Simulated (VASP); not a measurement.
**Run report: KMgF3, single-point calculation**

- system: KMgF3 (Pm-3m, 5 atoms in the cell)
- method: Kohn-Sham DFT of a periodic cell, PBE, VASP PAW PBE potentials, recommended, no spin polarisation (VASP 6.6.1)

The structure derives from an entry of the Crystallography Open Database.

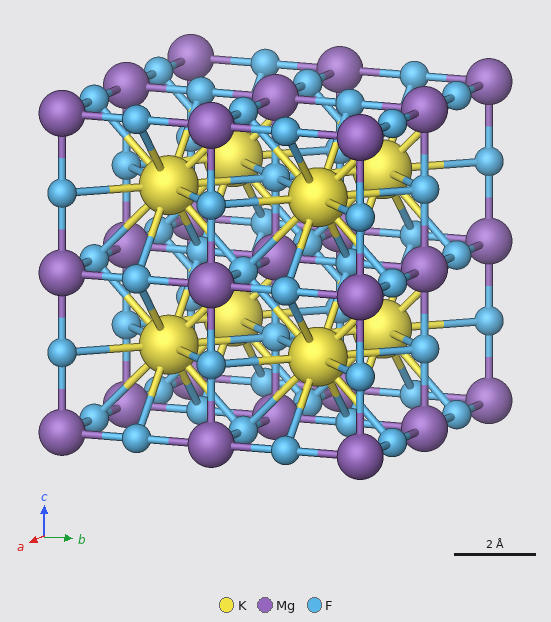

Fig. 1: The structure (ball-and-stick view of the cell of the calculation, repeated 2 × 2 × 2, seen slightly off an axis). An atom can appear more than once, as a periodic image.

INCAR:
```
SYSTEM = KMgF3
PREC = Accurate
ENCUT = 520
EDIFF = 1E-6
ISMEAR = -1
SIGMA = 0.1
LREAL = .False.
LASPH = .True.
NELM = 100
ALGO = Normal
ISIF = 2
LWAVE = .False.
LCHARG = .False.
GGA = PE
NBANDS = 24
```

KPOINTS:
```
regular mesh
0
Gamma
  5 5 5
  0 0 0
```

POSCAR:
```
KMgF3
1.0
    4.0542178698      0.0000000000      0.0000000000
    0.0000000000      4.0542178698      0.0000000000
    0.0000000000      0.0000000000      4.0542178698
K Mg F
1 1 3
Direct
    0.5000000000      0.5000000000      0.5000000000
    0.0000000000      0.0000000000      0.0000000000
    0.5000000000      0.0000000000      0.0000000000
    0.0000000000      0.5000000000      0.0000000000
    0.0000000000      0.0000000000      0.5000000000
```

Launch command:
```bash
cat potpaw_PBE.64/K_sv/POTCAR potpaw_PBE.64/Mg/POTCAR potpaw_PBE.64/F/POTCAR > POTCAR
mpirun -np 1 vasp_std > vasp.out
```

OSZICAR:
```
N       E                     dE             d eps       ncg     rms          rms(c)
DAV:   1     0.214429548263E+03    0.21443E+03   -0.17248E+04   512   0.127E+03
DAV:   2    -0.151489530911E+02   -0.22958E+03   -0.22202E+03   600   0.336E+02
DAV:   3    -0.263810076850E+02   -0.11232E+02   -0.11182E+02   720   0.682E+01
DAV:   4    -0.266710633806E+02   -0.29006E+00   -0.29002E+00   616   0.732E+00
DAV:   5    -0.266728695064E+02   -0.18061E-02   -0.18061E-02   632   0.545E-01    0.895E+00
DAV:   6    -0.244430584299E+02    0.22298E+01   -0.73248E+00   576   0.187E+01    0.382E+00
DAV:   7    -0.244512113226E+02   -0.81529E-02   -0.39987E-01   576   0.290E+00    0.230E+00
DAV:   8    -0.244512817706E+02   -0.70448E-04   -0.90231E-02   584   0.263E+00    0.399E-01
DAV:   9    -0.244494661570E+02    0.18156E-02   -0.24550E-02   616   0.105E+00    0.154E-01
DAV:  10    -0.244497215319E+02   -0.25537E-03   -0.14116E-03   576   0.237E-01    0.894E-02
DAV:  11    -0.244497353834E+02   -0.13852E-04   -0.42624E-05   576   0.568E-02    0.442E-02
DAV:  12    -0.244497046833E+02    0.30700E-04   -0.12400E-04   544   0.708E-02    0.333E-03
DAV:  13    -0.244497051814E+02   -0.49801E-06   -0.24410E-06   552   0.108E-02
   1 F= -.24449705E+02 E0= -.24449705E+02  d E =-.645047E-10
```

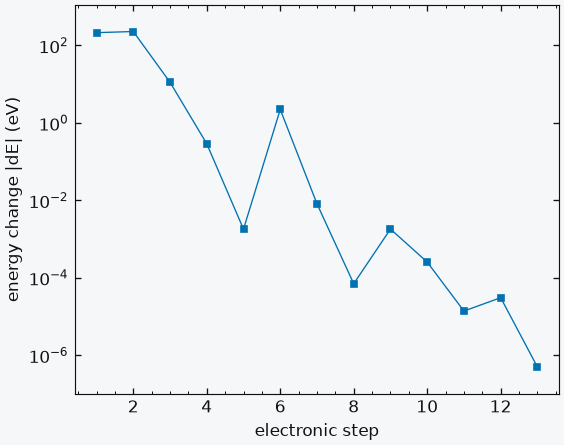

Fig. 2: Convergence of the self-consistent field: energy change |dE| against the electronic step. It takes 13 electronic steps. The density is held fixed in the first few steps, and dE rises again when its update begins.

Parts of OUTCAR:
```
SYSTEM = KMgF3
   PREC = Accurate
   ENCUT = 520
   EDIFF = 1E-6
   ISMEAR = -1
   LREAL = .False.
   LASPH = .True.
   NELM = 100
   ISIF = 2
   GGA = PE

 ion  position               nearest neighbor table
   1  0.500  0.500  0.500-   2 3.51   2 3.51   2 3.51   2 3.51   2 3.51   2 3.51   2 3.51   2 3.51

   2  0.000  0.000  0.000-   3 2.03   4 2.03   5 2.03   5 2.03   4 2.03   3 2.03   1 3.51   1 3.51
                             1 3.51   1 3.51   1 3.51   1 3.51   1 3.51   1 3.51
   3  0.500  0.000  0.000-   2 2.03   2 2.03
   4  0.000  0.500  0.000-   2 2.03   2 2.03
   5  0.000  0.000  0.500-   2 2.03   2 2.03

  LATTYP: Found a simple cubic cell.
 ALAT       =     4.0542178698

  Lattice vectors:

 A1 = (   4.0542178698,   0.0000000000,   0.0000000000)
 A2 = (   0.0000000000,   4.0542178698,   0.0000000000)
 A3 = (   0.0000000000,   0.0000000000,   4.0542178698)

Analysis of symmetry for initial positions (statically):
=====================================================================
 Subroutine PRICEL returns:
 Original cell was already a primitive cell.

 Routine SETGRP: Setting up the symmetry group for a
 simple cubic supercell.

 Subroutine GETGRP returns: Found 48 space group operations
 (whereof 48 operations were pure point group operations)
 out of a pool of 48 trial point group operations.

The static configuration has the point symmetry O_h .

Analysis of symmetry for dynamics (positions and initial velocities):
=====================================================================
 Subroutine PRICEL returns:
 Original cell was already a primitive cell.

 Routine SETGRP: Setting up the symmetry group for a
 simple cubic supercell.

 Subroutine GETGRP returns: Found 48 space group operations
 (whereof 48 operations were pure point group operations)
 out of a pool of 48 trial point group operations.

The dynamic configuration has the point symmetry O_h .

 Subroutine INISYM returns: Found 48 space group operations
 (whereof 48 operations are pure point group operations),
 and found     1 'primitive' translations

----------------------------------------------------------------------------------------

                                     Primitive cell

  volume of cell :      66.6379

  direct lattice vectors                    reciprocal lattice vectors
     4.054217870  0.000000000  0.000000000     0.246656700  0.000000000  0.000000000
     0.000000000  4.054217870  0.000000000     0.000000000  0.246656700  0.000000000
     0.000000000  0.000000000  4.054217870     0.000000000  0.000000000  0.246656700

  length of vectors
     4.054217870  4.054217870  4.054217870     0.246656700  0.246656700  0.246656700

  position of ions in fractional coordinates (direct lattice)
     0.500000000  0.500000000  0.500000000
     0.000000000  0.000000000  0.000000000
     0.500000000  0.000000000  0.000000000
     0.000000000  0.500000000  0.000000000
     0.000000000  0.000000000  0.500000000

  ion indices of the primitive-cell ions
   primitive index   ion index
                 1           1
                 2           2
                 3           3
                 4           4
                 5           5

----------------------------------------------------------------------------------------

 KPOINTS: regular mesh

Automatic generation of k-mesh.
 Grid dimensions read from file:
 generate k-points for:    5    5    5

 Generating k-lattice:

  Cartesian coordinates                     Fractional coordinates (reciprocal lattice)
     0.049331340  0.000000000  0.000000000     0.200000000  0.000000000  0.000000000
     0.000000000  0.049331340  0.000000000     0.000000000  0.200000000  0.000000000
     0.000000000  0.000000000  0.049331340     0.000000000  0.000000000  0.200000000

  Length of vectors
     0.049331340  0.049331340  0.049331340

  Shift w.r.t. Gamma in fractional coordinates (k-lattice)
     0.000000000  0.000000000  0.000000000

 Subroutine IBZKPT returns following result:
 ===========================================

 Found     10 irreducible k-points:

 Following reciprocal coordinates:
            Coordinates               Weight
  0.000000  0.000000  0.000000      1.000000
  0.200000  0.000000  0.000000      6.000000
  0.400000  0.000000  0.000000      6.000000
  0.200000  0.200000  0.000000     12.000000
  0.400000  0.200000  0.000000     24.000000
  0.400000  0.400000  0.000000     12.000000
  0.200000  0.200000  0.200000      8.000000
  0.400000  0.200000  0.200000     24.000000
  0.400000  0.400000  0.200000     24.000000
  0.400000  0.400000  0.400000      8.000000
   k-points           NKPTS =     10   k-points in BZ     NKDIM =     10   number of bands    NBANDS=     24
   number of dos      NEDOS =    301   number of ions     NIONS =      5
   total plane-waves  NPLWV =  27000
   dimension x,y,z NGX =    30 NGY =   30 NGZ =   30
   dimension x,y,z NGXF=    60 NGYF=   60 NGZF=   60
   ions per type =               1   1   3
   NGX,Y,Z   is equivalent  to a cutoff of  12.30, 12.30, 12.30 a.u.
   NGXF,Y,Z  is equivalent  to a cutoff of  24.60, 24.60, 24.60 a.u.
 SYSTEM =  KMgF3
   PREC   = accura    normal or accurate (medium, high low for compatibility)
   ISTART =      0    job   : 0-new  1-cont  2-samecut
   ICHARG =      2    charge: 1-file 2-atom 10-const
   ISPIN  =      1    spin polarized calculation?
   LNONCOLLINEAR =      F non collinear calculations
   LSORBIT =      F    spin-orbit coupling
   LASPH  =      T    aspherical Exc in radial PAW
   ENCUT  =  520.0 eV  38.22 Ry    6.18 a.u.   7.54  7.54  7.54*2*pi/ulx,y,z
   NELM   =    100;   NELMIN=  2; NELMDL= -5     # of ELM steps
   EDIFF  = 0.1E-05   stopping-criterion for ELM
   LREAL  =      F    real-space projection
   EDIFFG = 0.1E-04   stopping-criterion for IOM
   NSW    =      0    number of steps for IOM
   IBRION =     -1    ionic relax: 0-MD 1-quasi-New 2-CG
   NFREE  =      0    steps in history (QN), initial steepest desc. (CG)
   ISIF   =      2    stress and relaxation
   ISYM   =      2    0-nonsym 1-usesym 2-fastsym
   POTIM  = 0.5000    time-step for ionic-motion
   TEBEG  =    0.0;   TEEND  =   0.0 temperature during run
   PSTRESS=    0.0 pullay stress
   NELECT =      32.0000    total number of electrons
   NUPDOWN=      -1.0000    fix difference up-down
   EMIN   =  10.00;   EMAX   =-10.00  energy-range for DOS
   EFERMI =   0.00;   METHOD = LEGACY
   ISMEAR =    -1;   SIGMA  =   0.10  broadening in eV -4-tet -1-fermi 0-gaus
   EFERMI_NEDOS =   21; number of points for ismear=-14 and -15
   IALGO  =     38    algorithm
   IMIX   =      4    mixing-type and parameters
     AMIX     =   0.40;   BMIX     =  1.00
     AMIX_MAG =   1.60;   BMIX_MAG =  1.00
  volume/ion in A,a.u.               =      13.33        89.94
  Fermi-wavevector in a.u.,A,eV,Ry     =   1.281989  2.422609 22.361129  1.643497
  Thomas-Fermi vector in A             =   2.414327
   LORBIT       =      0    0 simple, 1 ext, 2 COOP (PROOUT), +10 PAW based schemes
   GGA     = PE    functional components
   LHFCALC =     F    Hartree Fock is set to
   AEXX    =    0.0000 exact exchange contribution
   IVDW    =     0    specifies the selected vdW correction
   LEPSILON=     F    determine dielectric tensor
   LRPA    =     F    only Hartree local field effects (RPA)
 non-spin polarized calculation
  energy-cutoff  :      520.00
  volume of cell :       66.64
 maximum number of plane-waves:      1812
 NGX is ok and might be reduce to    30
   NGX = 15   NGY = 15   NGZ = 15

 number of electron      31.9999960 magnetization

 Free energy of the ion-electron system (eV)
  ---------------------------------------------------
  ext. energy  EPLUGINS =         0.00000000
  ---------------------------------------------------
  free energy    TOTEN  =       -24.44970518 eV

  energy without entropy =      -24.44970518  energy(sigma->0) =      -24.44970518

 E-fermi :   0.5214     XC(G=0):  -9.4335     alpha+bet : -9.2442

 val. band max:       -1.9078256550   @ k =   0.4000   0.4000   0.4000
 cond. band min:       5.0786626045   @ k =   0.0000   0.0000   0.0000
 fundamental gap:      6.9864882595
 Fermi energy:         0.5213507832

 k-point     1 :       0.0000    0.0000    0.0000
  band No.  band energies     occupation
      1     -27.6109      2.00000
      2     -21.8382      2.00000
      3     -21.2491      2.00000
      4     -21.2491      2.00000
      5     -11.0961      2.00000
      6     -11.0961      2.00000
      7     -11.0961      2.00000
      8      -4.1645      2.00000
      9      -4.1645      2.00000
     10      -4.1645      2.00000
     11      -2.4259      2.00000
     12      -2.4259      2.00000
     13      -2.4259      2.00000
     14      -2.1711      2.00000
     15      -2.1711      2.00000
     16      -2.1711      2.00000
     17       5.0787      0.00000
     18       8.1575      0.00000
     19       8.1575      0.00000
     20      10.2531      0.00000
     21      10.2531      0.00000
     22      10.2531      0.00000
     23      11.5747      0.00000
     24      14.4613      0.00000

 k-point     2 :       0.2000    0.0000    0.0000
  band No.  band energies     occupation
      1     -27.6037      2.00000
      2     -21.7973      2.00000
      3     -21.2961      2.00000
      4     -21.2469      2.00000
      5     -11.0956      2.00000
      6     -11.0810      2.00000
      7     -11.0810      2.00000
      8      -4.1309      2.00000
      9      -4.1187      2.00000
     10      -4.1187      2.00000
     11      -2.5037      2.00000
     12      -2.5037      2.00000
     13      -2.4983      2.00000
     14      -2.4983      2.00000
     15      -2.2362      2.00000
     16      -2.2362      2.00000
     17       5.7348      0.00000
     18       8.4766      0.00000
     19       8.5041      0.00000
     20      10.4139      0.00000
     21      10.4139      0.00000
     22      10.4239      0.00000
     23      11.5624      0.00000
     24      14.2999      0.00000

 k-point     3 :       0.4000    0.0000    0.0000
  band No.  band energies     occupation
      1     -27.5920      2.00000
      2     -21.7105      2.00000
      3     -21.3930      2.00000
      4     -21.2431      2.00000
      5     -11.0948      2.00000
      6     -11.0564      2.00000
      7     -11.0564      2.00000
      8      -4.0356      2.00000
      9      -4.0356      2.00000
     10      -3.9917      2.00000
     11      -3.0820      2.00000
     12      -2.6302      2.00000
     13      -2.6302      2.00000
     14      -2.6248      2.00000
     15      -2.3335      2.00000
     16      -2.3335      2.00000
     17       7.2353      0.00000
     18       8.5791      0.00000
     19       9.0330      0.00000
     20      10.6748      0.00000
     21      10.6748      0.00000
     22      10.7567      0.00000
     23      11.8532      0.00000
     24      13.6471      0.00000

 k-point     4 :       0.2000    0.2000    0.0000
  band No.  band energies     occupation
      1     -27.5972      2.00000
      2     -21.7555      2.00000
      3     -21.3129      2.00000
      4     -21.2704      2.00000
      5     -11.1180      2.00000
      6     -11.0702      2.00000
      7     -11.0667      2.00000
      8      -4.3822      2.00000
      9      -4.0577      2.00000
     10      -3.7890      2.00000
     11      -2.9414      2.00000
     12      -2.5971      2.00000
     13      -2.5614      2.00000
     14      -2.3973      2.00000
     15      -2.3231      2.00000
     16      -2.1833      2.00000
     17       6.2923      0.00000
     18       8.7457      0.00000
     19       8.8789      0.00000
     20      10.4128      0.00000
     21      10.4449      0.00000
     22      10.6303      0.00000
     23      11.6528      0.00000
     24      13.5209      0.00000

 k-point     5 :       0.4000    0.2000    0.0000
  band No.  band energies     occupation
      1     -27.5866      2.00000
      2     -21.6629      2.00000
      3     -21.3973      2.00000
      4     -21.2769      2.00000
      5     -11.1225      2.00000
      6     -11.0849      2.00000
      7     -11.0433      2.00000
      8      -4.4717      2.00000
      9      -3.9429      2.00000
     10      -3.5160      2.00000
     11      -3.3859      2.00000
     12      -2.7636      2.00000
     13      -2.6823      2.00000
     14      -2.4588      2.00000
     15      -2.4244      2.00000
     16      -2.1925      2.00000
     17       7.6315      0.00000
     18       8.8825      0.00000
     19       9.3765      0.00000
     20      10.4821      0.00000
     21      10.6638      0.00000
     22      10.8017      0.00000
     23      11.9500      0.00000
     24      13.1636      0.00000

 [... the levels of 4 k-points are left out ...]

 k-point    10 :       0.4000    0.4000    0.4000
  band No.  band energies     occupation
      1     -27.5671      2.00000
      2     -21.4629      2.00000
      3     -21.3989      2.00000
      4     -21.3989      2.00000
      5     -11.2240      2.00000
      6     -11.2240      2.00000
      7     -11.1946      2.00000
      8      -5.4191      2.00000
      9      -3.4794      2.00000
     10      -3.3807      2.00000
     11      -3.3807      2.00000
     12      -3.0055      2.00000
     13      -3.0055      2.00000
     14      -1.9584      2.00000
     15      -1.9584      2.00000
     16      -1.9078      2.00000
     17       8.4057      0.00000
     18       8.7072      0.00000
     19       8.7072      0.00000
     20      11.2027      0.00000
     21      11.3643      0.00000
     22      11.3643      0.00000
     23      12.6701      0.00000
     24      13.1277      0.00000

------------------------ aborting loop because EDIFF is reached ----------------------------------------

  FORCE on cell =-STRESS in cart. coord.  units (eV):
  Direction    XX          YY          ZZ          XY          YZ          ZX
  --------------------------------------------------------------------------------------
  -------------------------------------------------------------------------------------
  Total       -0.1797344     -0.1797344     -0.1797344     -0.0000000      0.0000000      0.0000000
  in kB       -4.3213601     -4.3213601     -4.3213601     -0.0000000      0.0000000      0.0000000
  external PRESSURE =      -4.3213601 kB  Pullay stress =       0.0000000 kB

 VOLUME and BASIS-vectors are now :
 -----------------------------------------------------------------------------
  energy-cutoff  :      520.00
  volume of cell :       66.64
      direct lattice vectors                 reciprocal lattice vectors
     4.054217870  0.000000000  0.000000000     0.246656700  0.000000000  0.000000000
     0.000000000  4.054217870  0.000000000     0.000000000  0.246656700  0.000000000
     0.000000000  0.000000000  4.054217870     0.000000000  0.000000000  0.246656700

 POSITION                                       TOTAL-FORCE (eV/Angst)
 -----------------------------------------------------------------------------------
      2.02711      2.02711      2.02711         0.000000      0.000000      0.000000
      0.00000      0.00000      0.00000         0.000000      0.000000      0.000000
      2.02711      0.00000      0.00000         0.000000      0.000000      0.000000
      0.00000      2.02711      0.00000         0.000000      0.000000      0.000000
      0.00000      0.00000      2.02711         0.000000      0.000000      0.000000
 -----------------------------------------------------------------------------------
    total drift:                                0.000000     -0.000000      0.000000

  FREE ENERGIE OF THE ION-ELECTRON SYSTEM (eV)
  ---------------------------------------------------
  free  energy   TOTEN  =       -24.4497051814 eV

  energy  without entropy=      -24.4497051813  energy(sigma->0) =      -24.44970518
```

CONTCAR:
```
KMgF3
   1.00000000000000
     4.0542178698000004    0.0000000000000000    0.0000000000000000
     0.0000000000000000    4.0542178698000004    0.0000000000000000
     0.0000000000000000    0.0000000000000000    4.0542178698000004
  K               Mg              F
     1     1     3
Direct
     0.5000000000000000    0.5000000000000000    0.5000000000000000
     0.0000000000000000    0.0000000000000000    0.0000000000000000
     0.5000000000000000    0.0000000000000000    0.0000000000000000
     0.0000000000000000    0.5000000000000000    0.0000000000000000
     0.0000000000000000    0.0000000000000000    0.5000000000000000

  0.00000000E+00  0.00000000E+00  0.00000000E+00
  0.00000000E+00  0.00000000E+00  0.00000000E+00
  0.00000000E+00  0.00000000E+00  0.00000000E+00
  0.00000000E+00  0.00000000E+00  0.00000000E+00
  0.00000000E+00  0.00000000E+00  0.00000000E+00
```

Key numbers:

```csv
quantity,value
outcome,converged
space group (tolerance 0.01 Å),Pm-3m (221)
electrons treated,32
free energy,−24.4497 eV
gap on the k-point mesh,6.99 eV
pressure,−0.43 GPa
largest force (length of the vector),under 0.001 eV/Å
hardware,"1 thread of Intel Xeon (Granite Rapids), 128 GiB of memory available, shared host"
wall time,10 s
peak memory,0.17 GiB
```
